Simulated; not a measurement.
# Counting the atoms in a cell of Sr₃Hg₂

Sr₃Hg₂, tetragonal, space group P4/mbm (No. 127), with a = 8.890 Å and c = 4.604 Å. Cell and atoms were relaxed with r²SCAN.

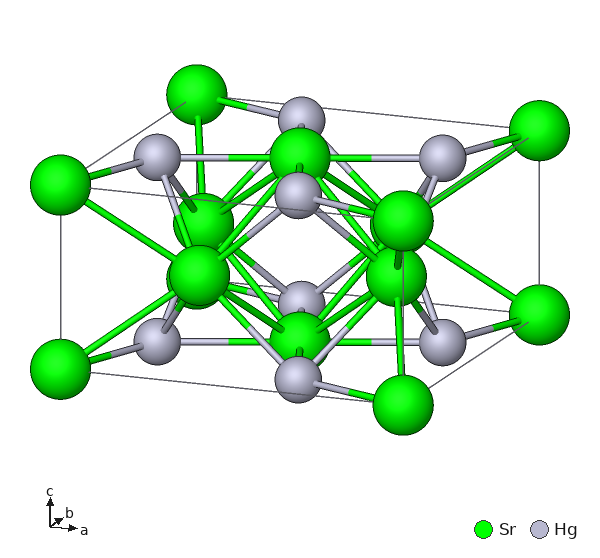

An atom on a face belongs half to this cell, one on an edge a quarter and one at a corner an eighth, since the neighbouring cells share it. That gives:

```
element        place  drawn  share of each  atoms
     Sr  at a corner      8            1/8      1
     Sr    on a face      2            1/2      1
     Sr       inside      4              1      4
     Hg    on a face      8            1/2      4
```

So the cell holds 6 Sr and 4 Hg, which is two formula units of Sr₃Hg₂.

Its volume is 363.88 Å³ and the atoms in it weigh 1328.09 u, so the density is 1328.09 × 1.6605 / 363.88 = 6.06 g/cm³.

Whether Sr₃Hg₂ takes this structure at room conditions isn't tested here.

Measured cost: 8.9 min on 1 thread of Arm Neoverse V2, shared host (cell relaxation, r2SCAN, Sr3Hg2, 10 atoms, k-mesh 5×5×9, cutoff 500 eV).
